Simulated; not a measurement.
# Angle-resolved view of the (100) face of WSi2 (18-atom slab), part 2 of 3

Aim: the bands that angle-resolved photoemission would see on the (100) face of WSi2 (18-atom slab), and the vacuum level. Spin–orbit coupling is left out of the bands unless a step names it.

DFT, PBE, plane-wave PAW, default files, scalar-relativistic.

So far: The starting structure; Relaxing the atoms.

## (3) Layer-resolved bands, DOS and potential

The main run: bands along the zone's path, each state's share in the top and middle regions, the DOS and the planar potential.

input.yaml

```yaml
crystal:
  lattice:
    - [3.2138, 0.0, 0.0]
    - [0.0, 7.8299, 0.0]
    - [0.0, 0.0, 24.0345]
  atoms:
    - { symbol: Si, position: [1.0, 0.6732915062, 0.6675504618] }
    - { symbol: Si, position: [1.0, 0.3267084938, 0.6675504618] }
    - { symbol: W, position: [1.0, 1.0, 0.6622826728] }
    - { symbol: Si, position: [0.5, 0.8308931818, 0.6024616127] }
    - { symbol: Si, position: [0.5, 0.1691068182, 0.6024616127] }
    - { symbol: W, position: [0.5, 0.5, 0.5998553887] }
    - { symbol: Si, position: [1.0, 0.6653, 0.533429029] }
    - { symbol: Si, position: [1.0, 0.3347, 0.533429029] }
    - { symbol: W, position: [1.0, 1.0, 0.533429029] }
    - { symbol: Si, position: [0.5, 0.8347, 0.466570971] }
    - { symbol: Si, position: [0.5, 0.1653, 0.466570971] }
    - { symbol: W, position: [0.5, 0.5, 0.466570971] }
    - { symbol: W, position: [1.0, 1.0, 0.4001446113] }
    - { symbol: Si, position: [1.0, 0.6691068182, 0.3975383873] }
    - { symbol: Si, position: [1.0, 0.3308931818, 0.3975383873] }
    - { symbol: Si, position: [0.5, 0.8267084938, 0.3324495382] }
    - { symbol: Si, position: [0.5, 0.1732915062, 0.3324495382] }
    - { symbol: W, position: [0.5, 0.5, 0.3377173272] }
kpoints:
  mp_grid: { grid: [12, 6, 1] }
scf:
  occupations: { method: fermi_dirac, width: 0.05 }
  n_extra_bands: 16
hamiltonian:
  xc: pbe
  pseudopotentials: { kind: paw }
output:
  forces: true
  write_potential: true
  volumetric_format: []
  dos:
    projected:
      site_lists:
        layer_1: [1, 0, 2]
        layer_2: [4, 3, 5]
        layer_3: [8, 7, 6]
        middle: [9, 10, 11]
        other_layers: [12, 13, 14, 15, 16, 17]
    de: 0.05
    e_range: [-30, 12]
    method: { smearing: { sigma: 0.15, scheme: gaussian } }
  eigenstates:
    kpoints:
      - [0.5, 0.0, 0.0]
      - [0.45833333, 0.0, 0.0]
      - [0.41666667, 0.0, 0.0]
      - [0.375, 0.0, 0.0]
      - [0.33333333, 0.0, 0.0]
      - [0.29166667, 0.0, 0.0]
      # [... 28 more points ...]
      - [0.5, 0.16666667, 0.0]
      - [0.5, 0.08333333, 0.0]
    e_range: [-8.0, 4.0]
    unfold:
      supercell_matrix: [[1, 0, 0], [0, 1, 0], [0, 0, 1]]
      layers:
        axis: 3
        edges: [0.166022, 0.433357, 0.433457, 0.567844, 0.567944, 0.833977]
```

Run with:

```sh
dft run input.yaml --threads 4 --pin off --max-ram 14336MiB --backend cpu --events-out ev --progress --plain --runs-dir out
```

Numbers of over 12 decimals in the logs are rounded to 6 here.

Log:

```text
[...]
Crystal: 18 atoms, lattice volume = 604.798 Å³
Basis set: ecut = 420 eV, 11853 PW (Γ), exchange–correlation on 48×108×324 points (8 copies of the dense FFT grid, shifted against one another)
Bands: 82, of which v1, the nominal top of the filled ones, is band 66 counted from 1 (65 counted from 0)
Symmetry: 8 space group operations
[...]
k-points: 28 of 72
[...]
SCF iter   1: F=—  HF=-69936.424933 eV  |F-HF|=—  |Δ(HF+E_count)|=         —  Δρ=5.01e-3  dr2=3.71e-1  ethr=1.77e-3  ⟨swp⟩=9.9  Hψ=12956  notcnv=0  defer=59
[...]
SCF iter   9: F=-69936.381737 eV  HF=-69936.381737 eV  |F-HF|=7.61e-8  |Δ(HF+E_count)|=   2.81e-7  Δρ=1.64e-6  dr2=1.30e-8  ethr=7.58e-11  ⟨swp⟩=26.8  Hψ=22933  notcnv=0
SCF 1 converged in 9 iterations: F = -69936.381737 eV  dr2 = 1.30e-8
[...]
NSCF: frozen V_eff on 36 k-points
[...]
SCF converged after 9 iterations
Free energy (F): -69936.381737 eV
[...]
Internal energy: -69936.301200 eV  (E = F + TS)
E sigma→0 (E₀):  -69936.341468 eV
Entropy (-TS):   -0.080537 eV (-4.474 meV/atom)
Fermi energy:    3.671878 eV
[...]
--- Forces (eV/Å), atoms counted from 1 ---
  atom   1  Si    -0.00000000    -0.01166468    -0.00328497
  atom   2  Si     0.00000000     0.01166468    -0.00328497
  atom   3  W      0.00000000     0.00000000    -0.02831830
  atom   4  Si     0.00000000    -0.00594741    -0.00372677
  atom   5  Si    -0.00000000     0.00594741    -0.00372677
  atom   6  W      0.00000000     0.00000000     0.01142705
  atom   7  Si     0.00000000     0.23980810     0.15333726
  atom   8  Si     0.00000000    -0.23980810     0.15333726
  atom   9  W      0.00000000     0.00000000    -0.14174660
  atom  10  Si     0.00000000    -0.23980810    -0.15333726
  atom  11  Si     0.00000000     0.23980810    -0.15333726
  atom  12  W      0.00000000     0.00000000     0.14174660
  atom  13  W      0.00000000     0.00000000    -0.01142705
  atom  14  Si    -0.00000000     0.00594741     0.00372677
  atom  15  Si     0.00000000    -0.00594741     0.00372677
  atom  16  Si     0.00000000     0.01166468     0.00328497
  atom  17  Si    -0.00000000    -0.01166468     0.00328497
  atom  18  W     -0.00000000     0.00000000     0.02831830
  max |Σ_I F_I| component: 2.78e-17 eV/Å
--- Band table (eV; the first three rows and the last of 28) ---
  k-point 0: bands = [... 62 lower, 3.2292, 3.7117, 3.9253, 4.0109, 4.0137, 4.1200, 4.6065, 4.6535, ... 12 higher]
  k-point 1: bands = [... 62 lower, 3.2340, 3.4586, 3.8788, 3.9437, 4.2453, 4.3589, 4.6189, 4.6773, ... 12 higher]
  k-point 2: bands = [... 62 lower, 3.2842, 3.4446, 3.6244, 3.8916, 4.4590, 4.6106, 4.6861, 4.7079, ... 12 higher]
  k-point 27: bands = [... 62 lower, 3.1793, 3.1793, 3.9273, 3.9273, 3.9900, 3.9900, 4.1790, 4.1790, ... 12 higher]
```

Run time: 2.6 min. Hardware: 4 threads of AMD EPYC (Zen 3), shared host; peak memory 2.4 GiB; 9.8 min of CPU time.

In the SCF lines HF is the Harris–Foulkes energy and dr2 the Hartree energy of the density residual, in eV; the loop may stop once dr2 is under the threshold and the program's other checks hold. Hψ counts applications of the Hamiltonian.

This step gave:

```yaml
free_energy: -69936.3817 eV
energy_at_zero_smearing: -69936.3415 eV
smearing_term_ts: 0.08054 eV
fermi_energy: 3.672 eV
zero_of_energy: Fermi level
share_of_occupied_states_in_no_projected_shell: 0.0178 of the occupied states in the window
dos_at_the_fermi_level: 9.464 states/eV/cell
work_function_upper_face: 4.907 eV
work_function_lower_face: 4.907 eV
```

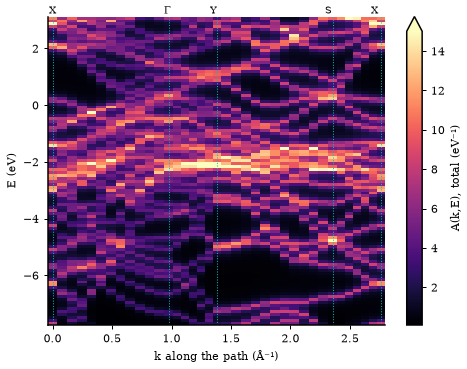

A(k,E), total over k along the path and E. Zero: Fermi level.

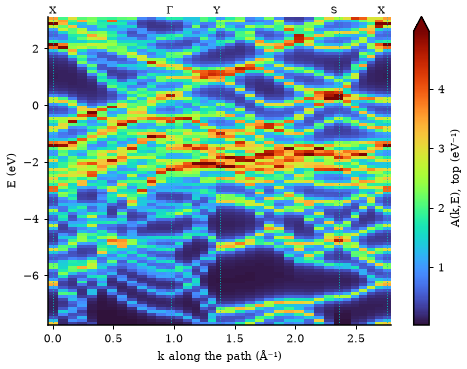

A(k,E), top over k along the path and E. Zero: Fermi level.

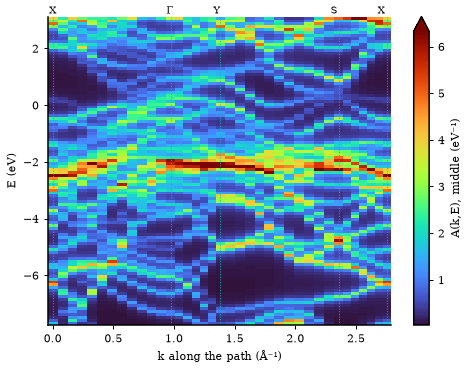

A(k,E), middle over k along the path and E. Zero: Fermi level.

Peaks of A(k,E) at the labelled points: for each region the eleven nearest the zero at most, each over 6 % of that point's highest, and the highest may be left out; weight and spread sum the levels within three half widths or 0.3 eV, so near peaks share levels. Peaks of the spectral function, the first 40 of 132 rows:

| point | weight on | E (eV) | A (1/eV) | weight near the peak | rms spread of levels (eV) |
| --- | --- | --- | --- | --- | --- |
| X | total | -2.94 | 14.31 | 4 | 0.035 |
| X | total | -2.6 | 11.62 | 4 | 0.069 |
| X | total | -2.48 | 11.91 | 6 | 0.139 |
| X | total | -2.28 | 10.38 | 4 | 0.1 |
| X | total | -1.92 | 9.15 | 2 | 0 |
| X | total | -1.4 | 15.89 | 4 | 0.015 |
| X | total | -0.84 | 8.944 | 2 | 0 |
| X | total | -0.52 | 8.717 | 2 | 0 |
| X | total | 0.2 | 8.231 | 2 | 0 |
| X | total | 2.1 | 13.92 | 4 | 0.033 |
| X | total | 2.84 | 16.89 | 6 | 0.108 |
| X | top | -2.94 | 4.614 | 1.281 | 0.035 |
| X | top | -2.62 | 3.518 | 1.702 | 0.175 |
| X | top | -2.28 | 3.094 | 0.903 | 0.092 |
| X | top | -1.92 | 3.243 | 0.716 | 0 |
| X | top | -1.4 | 6.608 | 1.665 | 0.015 |
| X | top | -0.84 | 3.919 | 0.895 | 0 |
| X | top | -0.52 | 2.999 | 0.672 | 0 |
| X | top | 0.2 | 3.84 | 0.941 | 0 |
| X | top | 2.1 | 5.54 | 1.589 | 0.033 |
| X | top | 2.86 | 5.815 | 2.021 | 0.105 |
| X | top | 3.06 | 3.503 | 2.561 | 0.178 |
| X | middle | -2.96 | 5.211 | 1.42 | 0.034 |
| X | middle | -2.48 | 6.965 | 2.787 | 0.119 |
| X | middle | -2.28 | 4.134 | 2.174 | 0.094 |
| X | middle | -1.92 | 2.63 | 0.561 | 0 |
| X | middle | -1.38 | 2.771 | 0.659 | 0.01 |
| X | middle | -0.84 | 1.089 | 0.207 | 0 |
| X | middle | -0.52 | 2.682 | 0.648 | 0 |
| X | middle | 0.2 | 0.547 | 0.117 | 0 |
| X | middle | 2.08 | 2.965 | 0.808 | 0.03 |
| X | middle | 2.84 | 5.318 | 1.94 | 0.114 |
| X | middle | 3.08 | 3.965 | 2.85 | 0.195 |
| Γ | total | -2 | 14.23 | 7 | 0.122 |
| Γ | total | -1.56 | 9.599 | 3 | 0.071 |
| Γ | total | -1.16 | 8.419 | 4 | 0.174 |
| Γ | total | -0.94 | 6.049 | 3 | 0.111 |
| Γ | total | -0.54 | 13.46 | 4 | 0.051 |
| Γ | total | 0.04 | 5.744 | 3 | 0.126 |
| Γ | total | 0.34 | 11.94 | 4 | 0.069 |

The DOS has structure finer than the step of the table below, so its rows give means over 2 eV, whole bins alone (the curve runs from -15.1 to 2.83 eV). Peaks (eV: height): total -2.2: 21.3, -0.5: 12.5, 1.3: 8.85, 2.1: 10.7; W 5d -2.2: 12.3, -0.5: 7.62; Si 3p -4.8: 4.91, -2.1: 7.47, 1.2: 2.98, 2.1: 3.49; Si 3s -11.1: 1.39, -9.2: 2.36, -8.2: 3.24, 2.0: 1.21; W 6s -12.0: 0.487, -3.4: 0.622, -0.5: 0.530, 2.1: 0.533.

* holds the states left over by the projection beside any projected weight of its own. DOS against E, zero at the Fermi level; means over each step; values in states/eV/cell:

| E (eV) | total | W 5d | Si 3p | Si 3s | W 6s | W 6p* |
| --- | --- | --- | --- | --- | --- | --- |
| -14 | 0.0967 | 4.8e-4 | 0.00781 | 0.0528 | 0.0351 | 3.2e-4 |
| -12 | 1.71 | 0.0447 | 0.397 | 0.898 | 0.349 | 0.0210 |
| -10 | 3.53 | 0.399 | 1.06 | 1.75 | 0.258 | 0.0605 |
| -8 | 4.75 | 0.974 | 1.48 | 2.07 | 0.146 | 0.0691 |
| -6 | 4.82 | 1.20 | 2.43 | 0.849 | 0.270 | 0.0677 |
| -4 | 7.41 | 2.66 | 3.34 | 0.869 | 0.370 | 0.180 |
| -2 | 14.8 | 7.81 | 5.51 | 0.816 | 0.202 | 0.451 |
| 0 | 7.78 | 4.68 | 2.21 | 0.358 | 0.213 | 0.321 |

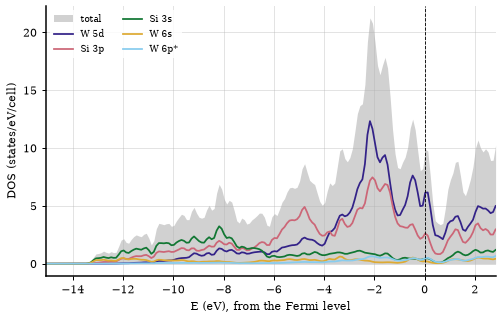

DOS, plotted against E.

Sums over each group's atoms; a table of it gives point samples, which can step over narrow peaks. Table of DOS of the group by E, zero at the Fermi level; 7 of 20 lines; values in states/eV:

| E (eV) | other layers: W 5d | other layers: Si 3p | layer 1: W 5d | layer 2: W 5d | layer 3: W 5d | middle: W 5d | layer 1: Si 3p |
| --- | --- | --- | --- | --- | --- | --- | --- |
| -14 | 0 | 0 | 0 | 0 | 0 | 0 | 0 |
| -13 | 0.00149 | 0.0298 | 6.0e-4 | 8.9e-4 | 9.5e-4 | 9.5e-4 | 0.0140 |
| -12 | 0.0136 | 0.105 | 0.00603 | 0.00755 | 0.00565 | 0.00565 | 0.0458 |
| -11 | 0.0303 | 0.189 | 0.0160 | 0.0142 | 0.0250 | 0.0250 | 0.0763 |
| -10 | 0.0858 | 0.311 | 0.0354 | 0.0503 | 0.0757 | 0.0757 | 0.0963 |
| -9 | 0.212 | 0.329 | 0.0668 | 0.145 | 0.187 | 0.187 | 0.121 |
| -8 | 0.400 | 0.636 | 0.158 | 0.242 | 0.196 | 0.196 | 0.180 |
| -7 | 0.295 | 0.398 | 0.109 | 0.186 | 0.145 | 0.145 | 0.131 |
| -6 | 0.313 | 0.529 | 0.114 | 0.199 | 0.220 | 0.220 | 0.132 |
| -5 | 0.606 | 1.33 | 0.253 | 0.353 | 0.298 | 0.298 | 0.556 |
| -4 | 0.529 | 0.778 | 0.236 | 0.293 | 0.346 | 0.346 | 0.362 |
| -3 | 1.26 | 1.17 | 0.568 | 0.689 | 0.952 | 0.952 | 0.566 |
| -2 | 3.47 | 2.00 | 1.65 | 1.82 | 1.92 | 1.92 | 0.904 |
| -1 | 1.63 | 1.30 | 0.890 | 0.736 | 0.512 | 0.512 | 0.869 |
| 0 | 2.08 | 1.04 | 1.42 | 0.654 | 0.709 | 0.709 | 0.758 |
| 1 | 1.44 | 0.972 | 1.05 | 0.393 | 0.359 | 0.359 | 0.773 |
| 2 | 1.52 | 1.07 | 0.840 | 0.683 | 0.596 | 0.596 | 0.830 |

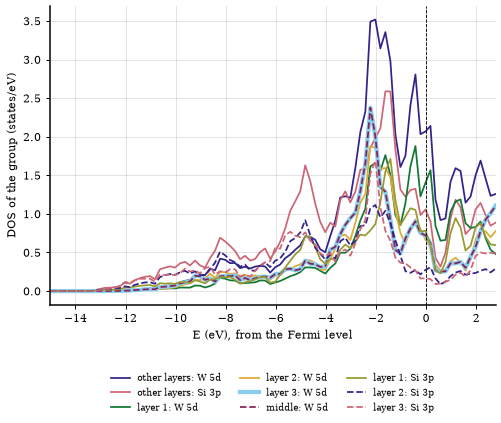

DOS of the group, plotted against E.

This run's widths, added to any smearing of the DOS itself: Gaussian 0.1 eV, Lorentzian 0.1 eV plus 0.05 an eV of depth. Intensity against binding energy, zero at the Fermi level; values in % of the maximum within 13 eV:

| binding energy (eV) | 21.2 eV | 100 eV | 600 eV | 1486.7 eV | 5414.7 eV |
| --- | --- | --- | --- | --- | --- |
| -1 | 1.31 | 1.46 | 1.40 | 1.35 | 1.35 |
| 0 | 28.5 | 26.9 | 27.5 | 28.1 | 28.3 |
| 1 | 47.9 | 52.8 | 49.0 | 47.8 | 47.5 |
| 2 | 96.2 | 97.9 | 96.6 | 96.1 | 95.8 |
| 3 | 45.3 | 52.0 | 49.8 | 47.6 | 47.9 |
| 4 | 21.5 | 32.8 | 28.0 | 24.4 | 24.3 |
| 5 | 18.7 | 36.3 | 27.3 | 22.0 | 21.5 |
| 6 | 11.6 | 23.0 | 18.3 | 14.5 | 14.4 |
| 7 | 9.94 | 21.8 | 18.8 | 14.6 | 14.2 |
| 8 | 11.0 | 28.8 | 24.9 | 18.4 | 17.9 |
| 9 | 7.75 | 22.3 | 19.7 | 14.3 | 14.0 |
| 10 | 4.26 | 17.7 | 15.0 | 10.2 | 10.1 |
| 11 | 1.75 | 11.9 | 10.1 | 6.51 | 6.66 |
| 12 | - | 7.75 | 6.80 | 4.35 | 4.77 |
| 13 | - | 3.43 | 3.19 | 2.10 | 2.42 |
| 14 | - | 1.00 | 0.900 | 0.618 | 0.670 |
| 15 | - | 0.543 | 0.478 | 0.339 | 0.355 |

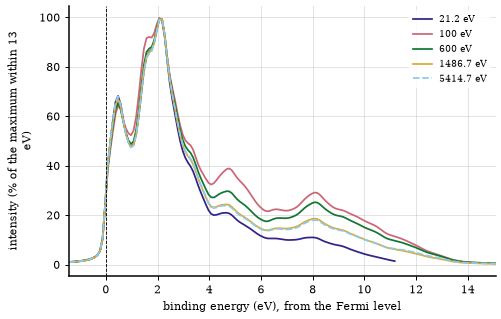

Intensity, plotted against binding energy.

Maxima picked by a test of local sharpness, so broad peaks and shoulders can be missing; peaks within 0.45 eV of a curve's cut are left out. Valence peaks, by row:

| photon energy (eV) | binding energy (eV) | height (% of the maximum within 13 eV) | main shell | its share (%) |
| --- | --- | --- | --- | --- |
| 21.2 | 4.65 | 20.93 | W 5d | 93.72 |
| 21.2 | 2.15 | 100 | W 5d | 97.81 |
| 21.2 | 0.45 | 68.29 | W 5d | 98.21 |
| 100 | 8.1 | 29.15 | Si 3s | 49.75 |
| 100 | 6.6 | 22.35 | Si 3p | 40.04 |
| 100 | 4.75 | 38.9 | Si 3p | 55.35 |
| 100 | 2.1 | 100 | W 5d | 59.23 |
| 100 | 1.65 | 92.17 | W 5d | 55.72 |
| 100 | 0.5 | 64.48 | W 5d | 64.8 |
| 600 | 8.1 | 25.21 | Si 3s | 53.56 |
| 600 | 4.7 | 29.7 | W 5d | 54.72 |
| 600 | 2.1 | 100 | W 5d | 81.22 |
| 600 | 0.45 | 65.5 | W 5d | 84.56 |
| 1487 | 8.1 | 18.6 | W 5d | 50.25 |
| 1487 | 4.65 | 24.29 | W 5d | 76.61 |
| 1487 | 2.15 | 100 | W 5d | 92.77 |
| 1487 | 0.45 | 67.11 | W 5d | 93.6 |
| 5415 | 8.1 | 18.02 | W 5d | 52.94 |
| 5415 | 4.65 | 23.83 | W 5d | 79.66 |
| 5415 | 2.15 | 100 | W 5d | 94.6 |
| 5415 | 0.45 | 68.05 | W 5d | 93.73 |

The planar mean, electrostatic potential oscillates, so the rows of the table below give means over windows of 1.63 Å about each position, cut where the curve ends. Its maxima inside the range that stand out by 2 % of the span (Å: eV): 8.8: -8.08, 10.4: -6.72, 12.0: -7.11, 13.6: -6.72, 15.3: -8.08. Its minima: 8.0: -14.1, 9.5: -14.5, 11.3: -14.5, 12.8: -14.5, 14.5: -14.5, 16.0: -14.1.

From the Fermi level. Planar mean, electrostatic potential against z; means over each step:

| z (Å) | planar mean, electrostatic potential (eV) |
| --- | --- |
| 0.81 | 4.91 |
| 2.44 | 4.91 |
| 4.07 | 4.90 |
| 5.71 | 4.63 |
| 7.33 | -4.68 |
| 8.96 | -11.6 |
| 10.59 | -10.8 |
| 12.22 | -11.1 |
| 13.85 | -10.8 |
| 15.48 | -11.3 |
| 17.11 | -0.227 |
| 18.75 | 4.81 |
| 20.38 | 4.91 |
| 22.00 | 4.91 |
| 23.64 | 4.91 |

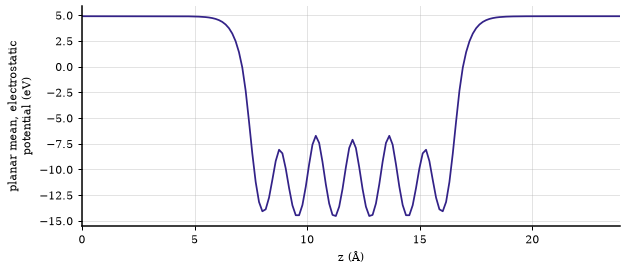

Planar mean, electrostatic potential against z.

Shapes are the site's partial DOS without matrix elements, which overweights lines from ligand s bands. The intensity by emission energy less the core level's binding energy, zero at the Fermi level; read off at these points; values in % of the unpolarised maximum:

| emission energy less the core level's binding energy (eV) | Si K-beta | Si K-beta, E along x | Si K-beta, E along y | Si K-beta, E along z | Si L2,3 | W L-beta5 |
| --- | --- | --- | --- | --- | --- | --- |
| -14.0 | 1.59 | 1.59 | 1.60 | 1.59 | 3.82 | 8.27 |
| -12.0 | 7.65 | 7.89 | 7.24 | 7.82 | 36.5 | 13.2 |
| -10.0 | 18.4 | 19.7 | 17.3 | 18.3 | 71.1 | 21.9 |
| -8.0 | 27.4 | 23.5 | 36.3 | 22.5 | 97.2 | 34.3 |
| -6.0 | 40.3 | 37.2 | 49.5 | 34.1 | 32.1 | 51.6 |
| -4.8 | 62.2 | 61.3 | 65.1 | 60.1 | 35.7 | 66.9 |
| -4.0 | 52.9 | 55.4 | 53.0 | 50.2 | 35.5 | 79.0 |
| -2.0 | 99.5 | 92.8 | 99.4 | 106 | 35.7 | 100.0 |
| 0.0 | 27.1 | 20.7 | 19.0 | 37.8 | 9.25 | 73.7 |

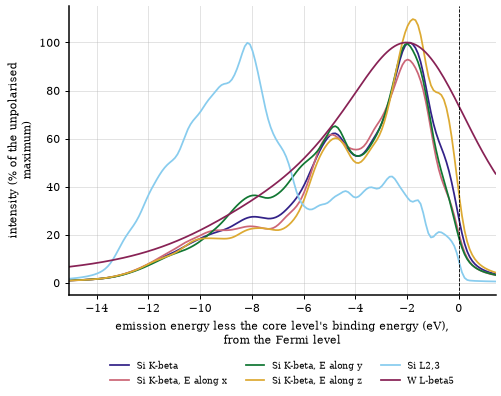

Intensity, plotted against emission energy less the core level's binding energy.

Recipe: projected DOS times atomic cross section and asymmetry factor (unpolarised light, 60° from the beam), occupied states only, Fermi edge at 300 K, a Lorentzian width of 0.1 eV growing by 0.05 eV per eV of binding energy, and a resolution of 0.1 eV. Each atom is damped by exp[−depth/(λ cos θ)], θ = 0° from the normal, λ from the universal curve. Curves are cut 10 eV under the photon energy, above any shell that the free atom's threshold puts out of reach, or at the lower edge of the window: 11.2 eV at 21.2 eV, 15.1 eV at 100 eV, 15.1 eV at 600 eV, 15.1 eV at 1486.7 eV and 15.1 eV at 5414.7 eV. A star in tables and legends marks shells that hold the states left over by the projection (1.8 % of the filled ones), a stand-in for orbitals that the files don't project on. Matrix elements of the solid and inelastic losses aren't modelled, nor non-dipole terms, which matter above 3 keV.

Share of each shell in the spectrum's area (%), by photon energy:

| shell | 21.2 eV | 100 eV | 600 eV | 1486.7 eV | 5414.7 eV |
| --- | --- | --- | --- | --- | --- |
| Si 3s | 1.0 | 20.2 | 21.1 | 14.2 | 13.1 |
| Si 3p | 2.5 | 37.8 | 15.3 | 4.6 | 1.3 |
| W 6s | 0.0 | 0.6 | 1.3 | 1.5 | 3.8 |
| W 5d | 96.1 | 41.4 | 62.0 | 79.3 | 81.0 |

Cross sections used, in Mb an electron:

| shell | 21.2 eV | 100 eV | 600 eV | 1486.7 eV | 5414.7 eV |
| --- | --- | --- | --- | --- | --- |
| Si 3s | 0.13 | 0.076 | 0.0037 | 5.3e-4 | 2.1e-5 |
| Si 3p | 0.15 | 0.070 | 0.0013 | 8.8e-5 | 1.1e-6 |
| W 6s | 0.033 | 0.0091 | 9.9e-4 | 2.4e-4 | 2.6e-5 |
| W 5d | 5.5 | 0.074 | 0.0054 | 0.0015 | 6.4e-5 |

Regions along c: top from 13.7 to 20.0 Å, middle from 10.4 to 13.6 Å.

States with weight above 0.08 nearest the zero at X of the zone, within the window kept, -8.0 to 3.1 eV (levels that the program groups as degenerate share a row):

| E (eV) | weight, total | weight, top | weight, middle |
| --- | --- | --- | --- |
| -2.48 | 2.00 | 0.28 | 1.43 |
| -2.27 | 2.00 | 0.62 | 0.74 |
| -1.93 | 2.00 | 0.72 | 0.56 |
| -1.41 | 2.00 | 0.96 | 0.07 |
| -1.38 | 2.00 | 0.70 | 0.59 |
| -0.84 | 2.00 | 0.90 | 0.21 |
| -0.51 | 2.00 | 0.67 | 0.65 |
| 0.20 | 2.00 | 0.94 | 0.12 |
| 2.06 | 2.00 | 0.71 | 0.57 |
| 2.13 | 2.00 | 0.88 | 0.24 |

States with weight above 0.08 nearest the zero at Y of the zone, within the window kept, -8.0 to 3.1 eV (levels that the program groups as degenerate share a row):

| E (eV) | weight, total | weight, top | weight, middle |
| --- | --- | --- | --- |
| -1.87 | 2.00 | 0.77 | 0.46 |
| -1.75 | 2.00 | 0.54 | 0.91 |
| -1.50 | 2.00 | 0.89 | 0.22 |
| -1.07 | 2.00 | 0.86 | 0.28 |
| -0.95 | 2.00 | 0.88 | 0.23 |
| -0.32 | 2.00 | 0.84 | 0.32 |
| 0.06 | 2.00 | 0.54 | 0.92 |
| 0.89 | 2.00 | 0.66 | 0.68 |
| 1.05 | 2.00 | 0.88 | 0.24 |
| 1.22 | 2.00 | 0.86 | 0.28 |

States with weight above 0.08 nearest the zero at S of the zone, within the window kept, -8.0 to 3.1 eV (levels that the program groups as degenerate share a row):

| E (eV) | weight, total | weight, top | weight, middle |
| --- | --- | --- | --- |
| -1.93 | 2.00 | 0.42 | 1.15 |
| -1.82 | 2.00 | 0.73 | 0.53 |
| -1.67 | 2.00 | 0.71 | 0.57 |
| -1.38 | 2.00 | 0.74 | 0.52 |
| -0.49 | 2.00 | 0.59 | 0.80 |
| 0.26 | 2.00 | 0.95 | 0.09 |
| 0.32 | 2.00 | 0.98 | 0.04 |
| 0.51 | 2.00 | 0.93 | 0.13 |
| 0.89 | 2.00 | 0.51 | 0.96 |
| 2.02 | 2.00 | 0.76 | 0.48 |

The largest force component on a free atom is 0.028 eV/Å, so the atoms are at rest for these settings too. At the Fermi level the DOS is 9.46 states/eV a cell, and on the broadened curves W 5d holds 62 % of the total there.

(Continued in part 3 of 3.)

[Logs are printed without paths, hosts, clocks, repeated set-up lines and the standing remarks that a program may print on its own settings, such as how far it seeks lower states.]

[Hosts, paths, dates, database ids (printed as entryN), source tags and the programs' standing remarks are cut or masked in the printed files.]

[Maps of the electrostatic potential energy from the program leave out the sawtooth potential of an applied field or a dipole correction, so their vacuum need not be flat; work functions include it.]
